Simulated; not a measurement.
# Optical absorption of AgI by PBE, LDA and r²SCAN

AgI (space group P6₃mc, No. 186), with a = 4.590 Å and c = 7.520 Å. The same cell was run with PBE, LDA and r²SCAN on 9 × 9 × 4 k-points, for independent particles. The plot shows ε₂ for a field along the optic axis.

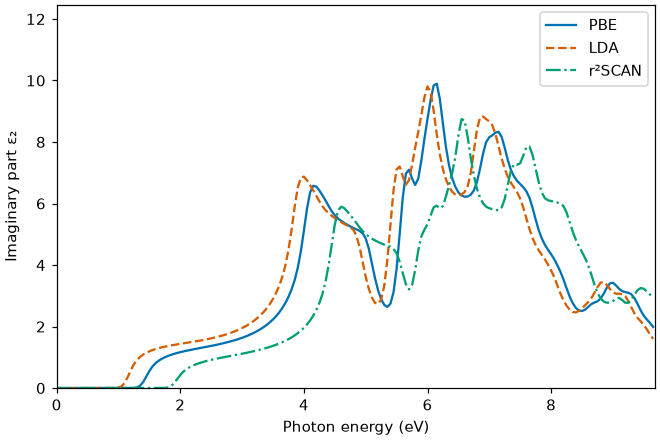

```
functional  smallest vertical gap (eV)  ε∞, field along the optic axis
       PBE                        1.38                            5.74
       LDA                        1.09                            6.20
    r²SCAN                        1.87                            5.05
```

r²SCAN opens the widest vertical gap, 1.87 eV, 0.78 eV more than LDA, and has the lowest ε∞. Small bumps can be left over from the k-mesh. Excitons are missing, so measured absorption is stronger near its onset. Local fields are left out. These functionals as a rule give too small a gap, while the missing spin–orbit coupling, sizeable for I, as a rule widens it.

Unless a measurement is named, the values are calculated.

Wall times of the underlying runs (SCF and optical response, AgI, 4 atoms, k-mesh 6×6×3, dense mesh 9×9×4), all on 4 threads of Arm Neoverse V1, shared host:

| level | cutoff | wall time |
| --- | --- | --- |
| PBE | 420 eV | 2.5 min |
| LDA | 420 eV | 2.8 min |
| r2SCAN | 500 eV | 3.8 min |
